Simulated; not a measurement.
# Be_i (7-fold void) in Be3N2 (P6_3/mmc), charge +1

Wanted: the geometry of Be_i (7-fold void) at charge +1 in Be3N2 (P6_3/mmc), and the states that it brings. We take a cell of 120 host atoms with 1 Be put in.

Calculated with an electronic-structure code; plane-wave PAW DFT, PBEsol; relaxation and single points of a defect supercell at fixed charge in a uniform background.

### Step 1. The structure

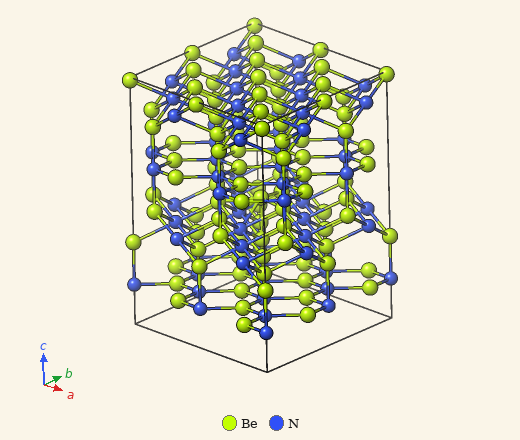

Start, viewed slightly off an axis; beryllium green, nitrogen blue. Some periodic images of atoms are drawn too.

The cell holds 121 atoms: 73 Be and 48 N. Its edges and angles: a = 9.829 Å, b = 9.829 Å, c = 9.710 Å, α = 90.0°, β = 90.0°, γ = 120.0°. It derives from Be3N2 (space group P6_3/mmc). Nearest the centre at fractional (0.500, 0.667, 0.090): Be121 at 0.00 Å, Be97 at 1.64 Å, Be91 at 1.64 Å, Be92 at 1.64 Å, Be33 at 1.64 Å, N51 at 1.86 Å, N110 at 1.86 Å, N109 at 1.86 Å. The cell carries charge +1.

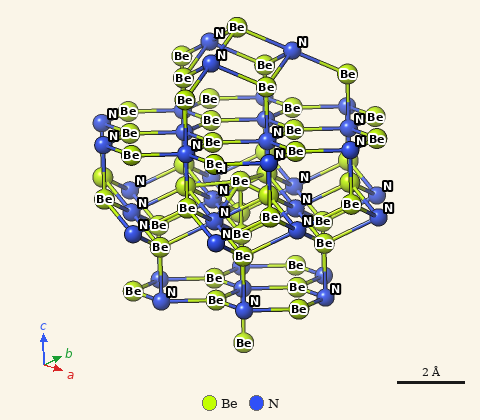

The atoms within 5 Å of the centre.

Screening for the image-charge correction: ε∞ = (4.54, 4.54, 5.47), ε0 = (11.71, 11.71, 32.82), from a response run on this crystal (DFPT, PBEsol) at that run's own cell.

The cell's shortest repeat is 9.7 Å.

Spin is on, and the cell's moment is fixed at 1 μB.

### Step 2. Relaxing the atoms, PBEsol

Each atom starts 0.05 Å or so off its site in a random direction: a symmetric start keeps its symmetry, and would miss off-centre moves and Jahn–Teller distortions. Forces are taken at one point at (¼, ¼, ¼). The cell holds 1 electron fewer than the neutral one, with a uniform background that keeps it neutral on the whole. The electron count is odd, so at least one spin is unpaired; this run locks the moment at 1 μB.

Input file qp1_M1.relax/input.yaml:

```yaml
crystal:
  lattice:
    - [4.25594168, 2.45716908, 0.0]
    - [-4.25594168, 2.45716908, 0.0]
    - [0.0, 0.0, 9.71005664]
  atoms:
    - { symbol: Be, position: [0.0, 0.66666667, 0.07824696] }
    - { symbol: Be, position: [0.33333333, 0.33333333, 0.07824696] }
    - { symbol: Be, position: [0.66666667, 0.0, 0.07824696] }
    - { symbol: Be, position: [0.0, 0.33333333, 0.57824696] }
    - { symbol: Be, position: [0.33333333, 0.0, 0.57824696] }
    - { symbol: Be, position: [0.66666667, 0.66666667, 0.57824696] }
    - { symbol: Be, position: [0.0, 0.33333333, 0.92175304] }
    - { symbol: Be, position: [0.33333333, 0.0, 0.92175304] }
    - { symbol: Be, position: [0.66666667, 0.66666667, 0.92175304] }
    - { symbol: Be, position: [0.0, 0.66666667, 0.42175304] }
    - { symbol: Be, position: [0.33333333, 0.33333333, 0.42175304] }
    - { symbol: Be, position: [0.66666667, 0.0, 0.42175304] }
    - { symbol: Be, position: [0.0, 0.0, 0.25] }
    - { symbol: Be, position: [0.33333333, 0.66666667, 0.25] }
    - { symbol: Be, position: [0.66666667, 0.33333333, 0.25] }
    - { symbol: Be, position: [0.0, 0.0, 0.75] }
    - { symbol: Be, position: [0.33333333, 0.66666667, 0.75] }
    - { symbol: Be, position: [0.66666667, 0.33333333, 0.75] }
    - { symbol: "N", position: [0.0, 0.0, 0.0] }
    - { symbol: "N", position: [0.33333333, 0.66666667, 0.0] }
    - { symbol: "N", position: [0.66666667, 0.33333333, 0.0] }
    - { symbol: "N", position: [0.0, 0.0, 0.5] }
    - { symbol: "N", position: [0.33333333, 0.66666667, 0.5] }
    - { symbol: "N", position: [0.66666667, 0.33333333, 0.5] }
    - { symbol: "N", position: [0.0, 0.66666667, 0.25] }
    - { symbol: "N", position: [0.33333333, 0.33333333, 0.25] }
    - { symbol: "N", position: [0.66666667, 0.0, 0.25] }
    - { symbol: "N", position: [0.0, 0.33333333, 0.75] }
    - { symbol: "N", position: [0.33333333, 0.0, 0.75] }
    - { symbol: "N", position: [0.66666667, 0.66666667, 0.75] }
  supercell: [2, 2, 1]
  defects:
    - { interstitial: { symbol: Be, position: [0.5, 0.666667, 0.09025] } }
total_charge: 1
basis:
  ecutwfc: 420
  xc_grid: 2
hamiltonian:
  xc: pbesol
kpoints:
  mp_grid: { grid: [1, 1, 1], shift: [0.25, 0.25, 0.25] }
magnetization:
  spin_polarized: true
  initial_magnetization: 1
  spin_locking: { lock_magnetization: hard }
scf:
  occupations: { method: fixed }
  max_iter: 80
output:
  forces: true
  charged_corrections:
    epsilon: [4.54, 4.54, 5.47]
    static_epsilon: [11.71, 11.71, 32.82]
relax:
  f_tol: 0.02
  max_steps: 80
  random_displacement: { amplitude: 0.05, seed: 4917 }
checkpoint:
  write: "../qp1_M1.relax.run"
  compress: false
  write_wavefunctions: true
  write_every: 100000
```

Command:

```console
> dft run input.yaml --threads 4 --pin off --max-ram 7536MiB --backend cpu --events-out ev --progress --plain --runs-dir out
```

Numbers of over 12 decimals in the logs are rounded to 6 here.

The program printed:

```text
[... repeated set-up lines and file paths are left out, and long positions are rounded to six places ...]
Engine: dft, aarch64-unknown-linux-gnu
Pseudopotentials: kind: paw
Pseudopotential: Be, paw, valence charge 2, recommended cutoff 420 eV (normal), Be.paw
Pseudopotential: N, paw, valence charge 5, recommended cutoff 420 eV (normal), N.paw
Functional definition: PBEsol
  exchange = pbesol_x
  correlation = pbesol_c
Crystal: 121 atoms, lattice volume = 812.349 Å³
Basis set: ecut = 420 eV, 15933 PW (Γ), exchange–correlation on 144×144×144 points (8 copies of the dense FFT grid, shifted against one another)
Bands: 314, of which v1, the nominal top of the filled ones, is band 193 counted from 1 (192 counted from 0)
Symmetry: 1 space group operations
k-points: 1
Non-local potential: Be, projectors of the file, l = 0: 2, l = 1: 2, l = 2: 1
Non-local potential: N, projectors of the file, l = 0: 2, l = 1: 2, l = 2: 1
PAW form: soft (Blöchl's): semilocal exchange-correlation on the pseudo side does not see the compensation charge
PAW frozen core: Be, regenerated for the run's functional, and the local potential with it (the file was generated under x = pbe(κ = 0.804, μ = 0.219515), c = pbe(β = 0.066725))
PAW frozen core: N, regenerated for the run's functional, and the local potential with it (the file was generated under x = pbe(κ = 0.804, μ = 0.219515), c = pbe(β = 0.066725))
PAW one-centre angular grid: Be, 110 points (default); XC on 64 Gauss nodes
PAW one-centre angular grid: N, 110 points (default); XC on 64 Gauss nodes
Initial density: superposition of atomic densities (chi_scale 0.1, normalization cell, long waves kept (reshape's long-wave potential 0.12 eV rms))
Starting moments: Σ|m| = 1 μB on 121 of 121 sites
Initial wavefunctions: pseudopotential atomic-orbital guess
Functional: x = pbesol(κ = 0.804, μ = 0.123457), c = pbesol(β = 0.046)
SCF iter   1: F=—  HF=-24937.553669 eV  |F-HF|=—  |Δ(HF+E_count)|=         —  Δρ=6.04e-2 (↑6.04e-2 ↓6.02e-2)  dr2=1.38e2  dr2_m=1.16e-1  M=1.000 μB ∫|m|=1.001 μB  β_m=0.30  ethr=3.10e-3  ⟨swp⟩=6.0  Hψ=2348  notcnv=0  defer=234
preconditioner: auto → Resta (q_TF=auto, 2.409 Å⁻¹)  ε∞=3.4  [insulator: Δε(μ)=0.786 eV  Ē_g=16.383 eV  n_scr=198 (ndim 8)  ℏωp=25.6 eV  f_vac=0.000  ε∞_Penn≈3.4]
spin=Collinear: Resta preconditioning applied to the charge; magnetization (m = ρ↑ − ρ↓) channel mixes plain (no charge-response kernel on spin).
SCF iter   2: F=—  HF=-24905.404319 eV  |F-HF|=—  |Δ(HF+E_count)|=    3.21e1  Δρ=3.13e-2 (↑3.13e-2 ↓3.13e-2)  dr2=3.78e1  dr2_m=4.43e-2  M=1.000 μB ∫|m|=1.005 μB  β_m=0.45  ethr=3.10e-3  ⟨swp⟩=2.5  Hψ=1029  notcnv=0  defer=234
SCF iter   3: F=—  HF=-24895.273798 eV  |F-HF|=—  |Δ(HF+E_count)|=    1.01e1  Δρ=1.22e-2 (↑1.22e-2 ↓1.22e-2)  dr2=3.13e0  dr2_m=1.87e-3  M=1.000 μB ∫|m|=1.023 μB  β_m=0.70  ethr=3.10e-3  ⟨swp⟩=3.0  Hψ=804  notcnv=0  defer=236
SCF iter   4: F=—  HF=-24894.803374 eV  |F-HF|=—  |Δ(HF+E_count)|=   4.70e-1  Δρ=2.19e-3 (↑2.19e-3 ↓1.98e-3)  dr2=1.44e-1  dr2_m=1.12e-3  M=1.000 μB ∫|m|=1.052 μB  β_m=0.65  ethr=8.12e-4  ⟨swp⟩=2.0  Hψ=648  notcnv=0  defer=239
SCF iter   5: F=—  HF=-24894.788359 eV  |F-HF|=—  |Δ(HF+E_count)|=   1.50e-2  Δρ=6.52e-4 (↑6.52e-4 ↓6.35e-4)  dr2=9.91e-3  dr2_m=2.76e-5  M=1.000 μB ∫|m|=1.053 μB  β_m=0.73  ethr=3.74e-5  ⟨swp⟩=4.0  Hψ=794  notcnv=0  defer=239
SCF iter   6: F=—  HF=-24894.791457 eV  |F-HF|=—  |Δ(HF+E_count)|=   3.10e-3  Δρ=2.51e-4 (↑2.51e-4 ↓2.41e-4)  dr2=1.52e-3  dr2_m=1.23e-5  M=1.000 μB ∫|m|=1.055 μB  β_m=0.77  ethr=2.57e-6  ⟨swp⟩=2.0  Hψ=1013  notcnv=0  defer=239
SCF iter   7: F=—  HF=-24894.791768 eV  |F-HF|=—  |Δ(HF+E_count)|=   3.10e-4  Δρ=1.11e-4 (↑1.11e-4 ↓8.80e-5)  dr2=3.37e-4  dr2_m=4.75e-6  M=1.000 μB ∫|m|=1.055 μB  β_m=0.67  ethr=3.94e-7  ⟨swp⟩=2.5  Hψ=785  notcnv=0  defer=239
SCF iter   8: F=—  HF=-24894.791725 eV  |F-HF|=—  |Δ(HF+E_count)|=   4.22e-5  Δρ=2.29e-5 (↑2.29e-5 ↓2.16e-5)  dr2=1.42e-5  dr2_m=9.34e-8  M=1.000 μB ∫|m|=1.055 μB  β_m=0.71  ethr=8.76e-8  ⟨swp⟩=2.0  Hψ=781  notcnv=0  defer=239
SCF iter   9: F=-24894.791727 eV  HF=-24894.791727 eV  |F-HF|=2.59e-7  |Δ(HF+E_count)|=   1.64e-6  Δρ=8.18e-6 (↑8.18e-6 ↓7.79e-6)  dr2=1.62e-6  dr2_m=2.13e-8  M=1.000 μB ∫|m|=1.055 μB  ethr=2.60e-9  ⟨swp⟩=3.5  Hψ=1358  notcnv=0
SCF 1 converged in 9 iterations: F = -24894.791727 eV  dr2 = 1.62e-6
  greatest PAW one-centre occupation: 0.793 electrons in one spin orbital (limit 2), on the N atom at site 56 (counted from 0), in its partial waves of l = 0
relax step   1: F+E_penalty+E_count = -24894.79172681 eV  Δ(F+E_penalty+E_count) = +0.000e0 eV  max|allowed force component| = 6.388e0 eV/Å  Δτ_max = 0.0000 Å  (9 SCF iters, dr2 threshold 1.00e-5 eV, accepted)
[... the SCF cycles and remarks between the steps are left out from here to the last step ...]
relax step   2: F+E_penalty+E_count = -24898.66579665 eV  Δ(F+E_penalty+E_count) = -3.874e0 eV  max|allowed force component| = 3.704e0 eV/Å  Δτ_max = 0.1115 Å  (6 SCF iters, dr2 threshold 1.00e-4 eV, accepted)
relax step   3: F+E_penalty+E_count = -24900.90460206 eV  Δ(F+E_penalty+E_count) = -2.239e0 eV  max|allowed force component| = 1.204e0 eV/Å  Δτ_max = 0.2000 Å  (7 SCF iters, dr2 threshold 1.00e-4 eV, accepted)
relax step   4: F+E_penalty+E_count = -24901.52395639 eV  Δ(F+E_penalty+E_count) = -6.194e-1 eV  max|allowed force component| = 1.303e0 eV/Å  Δτ_max = 0.2000 Å  (5 SCF iters, dr2 threshold 1.00e-4 eV, accepted)
relax step   5: F+E_penalty+E_count = -24902.04818330 eV  Δ(F+E_penalty+E_count) = -5.242e-1 eV  max|allowed force component| = 1.414e0 eV/Å  Δτ_max = 0.2000 Å  (5 SCF iters, dr2 threshold 1.00e-4 eV, accepted)
relax step   6: F+E_penalty+E_count = -24902.55715001 eV  Δ(F+E_penalty+E_count) = -5.090e-1 eV  max|allowed force component| = 1.195e0 eV/Å  Δτ_max = 0.1968 Å  (6 SCF iters, dr2 threshold 1.00e-4 eV, accepted)
relax step   7: F+E_penalty+E_count = -24903.09118724 eV  Δ(F+E_penalty+E_count) = -5.340e-1 eV  max|allowed force component| = 6.980e-1 eV/Å  Δτ_max = 0.1950 Å  (6 SCF iters, dr2 threshold 1.00e-4 eV, accepted)
relax step   8: F+E_penalty+E_count = -24903.34302874 eV  Δ(F+E_penalty+E_count) = -2.518e-1 eV  max|allowed force component| = 9.751e-1 eV/Å  Δτ_max = 0.1933 Å  (6 SCF iters, dr2 threshold 1.00e-4 eV, accepted)
relax step   9: F+E_penalty+E_count = -24903.50232156 eV  Δ(F+E_penalty+E_count) = -1.593e-1 eV  max|allowed force component| = 2.821e-1 eV/Å  Δτ_max = 0.1590 Å  (6 SCF iters, dr2 threshold 1.00e-4 eV, accepted)
relax step  10: F+E_penalty+E_count = -24903.51475586 eV  Δ(F+E_penalty+E_count) = -1.243e-2 eV  max|allowed force component| = 2.817e-1 eV/Å  Δτ_max = 0.0495 Å  (6 SCF iters, dr2 threshold 6.66e-6 eV, accepted)
relax step  11: F+E_penalty+E_count = -24903.53946144 eV  Δ(F+E_penalty+E_count) = -2.471e-2 eV  max|allowed force component| = 7.798e-2 eV/Å  Δτ_max = 0.0231 Å  (6 SCF iters, dr2 threshold 6.64e-6 eV, accepted)
relax step  12: F+E_penalty+E_count = -24903.54273932 eV  Δ(F+E_penalty+E_count) = -3.278e-3 eV  max|allowed force component| = 1.689e-2 eV/Å  Δτ_max = 0.0124 Å  (5 SCF iters, dr2 threshold 4.66e-7 eV, accepted)
iter 1 solved again at ethr=7.52e-11 eV; its pass at ethr=3.10e-3 eV (dr2=2.90e-7 eV) is discarded
SCF iter   1: F=—  HF=-24903.542739 eV  |F-HF|=—  |Δ(HF+E_count)|=         —  Δρ=3.38e-6 (↑3.30e-6 ↓3.38e-6)  dr2=2.90e-7  dr2_m=1.45e-9  M=1.000 μB ∫|m|=1.053 μB  β_m=0.30  ethr=7.52e-11  ⟨swp⟩=1.0  Hψ=1418  notcnv=0  defer=230
SCF iter   2: F=—  HF=-24903.542739 eV  |F-HF|=—  |Δ(HF+E_count)|=   3.51e-8  Δρ=2.06e-6 (↑2.05e-6 ↓2.06e-6)  dr2=1.05e-7  dr2_m=8.34e-10  M=1.000 μB ∫|m|=1.053 μB  β_m=0.49  ethr=7.52e-11  ⟨swp⟩=2.5  Hψ=772  notcnv=0  defer=230
SCF iter   3: F=-24903.542739 eV  HF=-24903.542739 eV  |F-HF|=2.63e-9  |Δ(HF+E_count)|=   6.65e-9  Δρ=7.68e-7 (↑7.68e-7 ↓7.62e-7)  dr2=1.67e-8  dr2_m=1.25e-10  M=1.000 μB ∫|m|=1.053 μB  ethr=2.60e-11  ⟨swp⟩=2.5  Hψ=1022  notcnv=0
SCF 13 converged in 3 iterations: F = -24903.542739 eV  dr2 = 1.67e-8
relax step  13: F+E_penalty+E_count = -24903.54273942 eV  Δ(F+E_penalty+E_count) = -1.010e-7 eV  max|allowed force component| = 1.690e-2 eV/Å  Δτ_max = 0.0000 Å  (3 SCF iters, accepted)
NSCF: frozen V_eff on 1 k-points
the band table was solved once a step of the walk had ended and its energy, with any forces and stress, was formed, with the checks that follow a solve (3301 applications of the Hamiltonian). They found nothing against the state; [...]
SCF converged after 3 iterations
Magnetization: 1.0000 μB (193.0000 up, 192.0000 down)
Absolute magnetization: 1.0554 μB (∫|ρ↑−ρ↓|, with the PAW one-centre terms)
Spin contamination: 0.0017 ħ² per cell (⟨S²⟩ above its minimum at these occupations)
Per-site moments (μB) at R_I (Å): [(6.316379982285209e-5, 0.688757), (6.290616583677786e-5, 0.688721), (0.000195591, 0.688709), [... 118 left out ...]
Free energy (F): -24903.542739 eV
Harris-Foulkes:  -24903.542739 eV  (|F-HF|=2.63e-9)
Internal energy: -24903.542739 eV  (E = F + TS)
E sigma→0 (E₀):  -24903.542739 eV
Fermi energy:    10.987151 (↑ 10.987151, ↓ 7.790852) eV
--- Per-component energies (eV) ---
  E_band       = 698.838410
  E_kinetic    = 7991.542235
  E_local      = -9711.048521  (includes V_loc(G=0)·N_el)
  E_nonlocal   = 2522.876925
  E_hartree    = 3093.780096
  E_xc         = -4351.434992
  E_vxc        = -5249.497415  (∫ρ·V_xc dr)
  E_paw        = -10077.812452  (= ΣΔE_a)
  E_vpaw       = -1042.599703  (= ΣTr[D̂ρ^β])
  E_aug_tail   = 0.004619  (compensation charges beyond the density's cutoff)
  E_ewald      = -14373.495180
  E_core_change = 2.044531  (= ΣΔE_core)
  E_smearing   = -0.000000  (= −TS)
  E_closure    = 0.000000  (closes the sum)
  E_deformation_potential = 18.855870  (in the stress; not in F)
  Σ components = -24903.542739   (vs F -24903.542739, Δ=0.00e0)
--- Forces (eV/Å), atoms counted from 1 ---
  atom   1  Be     0.00262559    -0.00094731    -0.00003530
  atom   2  Be    -0.00174866     0.00219278     0.00250444
  [... 30 atoms left out ...]
  atom  33  Be     0.00557377    -0.00504341    -0.00716100
  [... 11 atoms left out ...]
  atom  45  Be    -0.01203116    -0.00298131    -0.00268814
  [... 5 atoms left out ...]
  atom  51  N      0.00425745    -0.00480412    -0.00241752
  [... 39 atoms left out ...]
  atom  91  Be    -0.00372329     0.00612081    -0.00233485
  atom  92  Be     0.01104724     0.00033840    -0.00472604
  [... 4 atoms left out ...]
  atom  97  Be    -0.00069677    -0.00273173    -0.00786581
  [... 11 atoms left out ...]
  atom 109  N     -0.00586220    -0.00175374    -0.01315889
  atom 110  N     -0.00308554    -0.00184282    -0.00259740
  [... 4 atoms left out ...]
  atom 115  N      0.00448664    -0.00206356     0.01000104
  [... 5 atoms left out ...]
  atom 121  Be    -0.00113015    -0.00151337    -0.00132379
  max |Σ_I F_I| component: 5.61e-5 eV/Å
--- Charged-cell corrections in eV (Makov–Payne, q = +1.000 e, ε = [11.710, 11.710, 32.820]) ---
  F (periodic)     = -24903.542739  (uncorrected; the corrections below are reported, never added to it)
  E_corr1          = +0.124288  (monopole, q²α_M/2ε̄L, of the cell on which ε is isotropic)
  F Makov-Payne    = -24903.418452  (F + E_corr1; no measured alignment; for a localised charge, not one spread in a band: unchecked)
  no potential alignment in this run, which stands beside a crystal: run the host's input off dft write-host-input, and read the two finished runs by dft place-levels (neither reads a slab, a wire or a sheet, whose cell leaves a vacuum)
--- Band table (eV) ---
  k-point 0 ↑: bands = ["-8.3198", "-7.9806", "-7.8351", "-7.8026", [... 306 left out ...] "19.5691", "19.5764", "19.7345", "19.7540"]
  k-point 0 ↓: bands = ["-8.2907", "-7.9693", "-7.8284", "-7.7825", [... 306 left out ...] "19.5869", "19.5908", "19.7516", "19.7720"]
--- Relaxed structure (13 steps of the walk, 13 accepted, 0 SCFs on fresh bases) ---
  F+E_penalty+E_count = -24903.54273942 eV   max|allowed force component| = 1.690e-2 eV/Å
  atoms:
    - { symbol: Be, position: [-2.304556095095167e-5, 0.335305, 0.075715] }
    - { symbol: Be, position: [0.168082, 0.167353, 0.075693] }
    [... 30 atoms left out ...]
    - { symbol: Be, position: [0.339848, 0.507236, 0.070622] }
    [... 11 atoms left out ...]
    - { symbol: Be, position: [0.319012, 0.667362, 0.291001] }
    [... 5 atoms left out ...]
    - { symbol: N, position: [0.330055, 0.667467, -0.014694] }
    [... 39 atoms left out ...]
    - { symbol: Be, position: [0.500031, 0.827054, 0.070505] }
    - { symbol: Be, position: [0.659767, 0.667481, 0.070506] }
    [... 4 atoms left out ...]
    - { symbol: Be, position: [0.499832, 0.667099, 0.916921] }
    [... 11 atoms left out ...]
    - { symbol: N, position: [0.500126, 0.497327, -0.014593] }
    - { symbol: N, position: [0.670105, 0.837405, -0.015030] }
    [... 4 atoms left out ...]
    - { symbol: N, position: [0.500004, 0.828219, 0.251198] }
    [... 5 atoms left out ...]
    - { symbol: Be, position: [0.500001, 0.667388, 0.209255] }
```

Wall time 5.5 min (4 threads of Arm Neoverse V1, shared host); peak memory 2.9 GiB; 21 min of CPU time.

The steps of the relaxation:

```csv
step,energy less that of the first step (eV),largest force component (eV/Å)
1,0.0000,6.3876
2,-3.8741,3.7043
3,-6.1129,1.2038
4,-6.7322,1.3028
5,-7.2565,1.4141
6,-7.7654,1.1953
7,-8.2995,0.6980
8,-8.5513,0.9751
9,-8.7106,0.2821
10,-8.7230,0.2817
11,-8.7477,0.0780
12,-8.7510,0.0169
13,-8.7510,0.0169
```

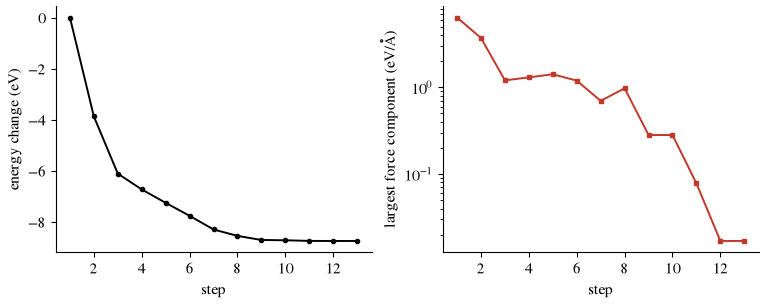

Energy and largest force along the relaxation.

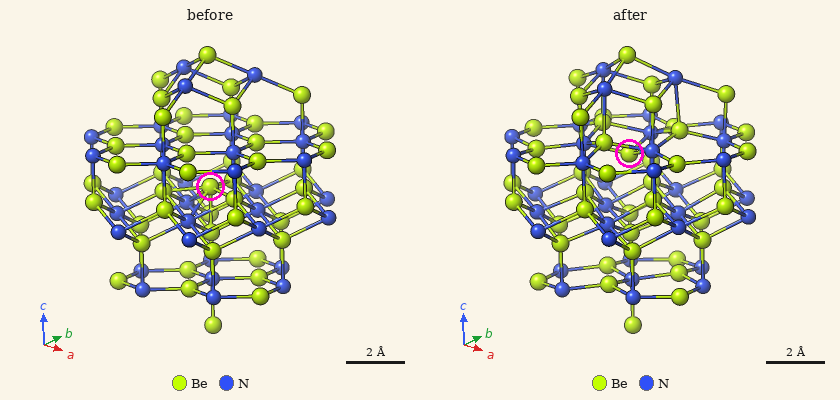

Before and after: the atoms that start within 5 Å of the centre. Be121, which moves most, is ringed if it is among them.

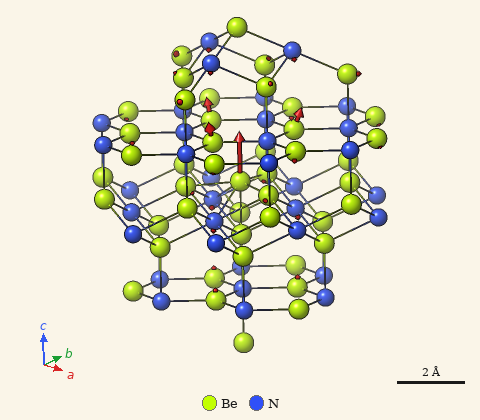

Displacements in the relaxation from the typed sites near the centre, exaggerated, the mean shift taken out; the longest in the cell stands for 1.16 Å.

The atoms that moved most (Å, from the sites as typed, ahead of the random displacement, the mean shift of all atoms taken out):

```csv
atom,dx,dy,dz,length
Be121,-0.001,0.000,1.159,1.159
Be45,-0.122,-0.071,0.402,0.426
Be103,0.121,-0.071,0.400,0.424
Be104,0.000,0.140,0.400,0.424
Be41,-0.140,-0.080,0.000,0.161
Be72,0.001,0.160,0.000,0.160
Be70,0.139,-0.078,0.001,0.159
N110,0.000,0.033,-0.143,0.146
```

The largest force component ends at 0.0169 eV/Å, within the tolerance of 0.02 eV/Å. The energy fell by 8.75 eV, counted from the randomly displaced start.

Neighbours of Be121 at the end:

```csv
atom,distance (Å)
N116,1.632
N115,1.632
N57,1.633
Be104,1.947
Be103,1.948
Be45,1.948
Be91,2.068
Be92,2.069
Be33,2.071
```

(Part 1 of 3 ends here.)

[Logs are printed without paths, hosts, clocks, repeated set-up lines and the standing remarks that a program may print on its own settings, such as how far it seeks lower states.]

[Hosts, paths, dates, database ids (printed as entryN), source tags and the programs' standing remarks are cut or masked in the printed files.]

[A defect's name tells the site on which it was built; relaxed atoms can leave that site.]

[For some hosts the program warned that the k-mesh of the response run may be too coarse for force constants and the static dielectric constant; such warnings are not shown here.]
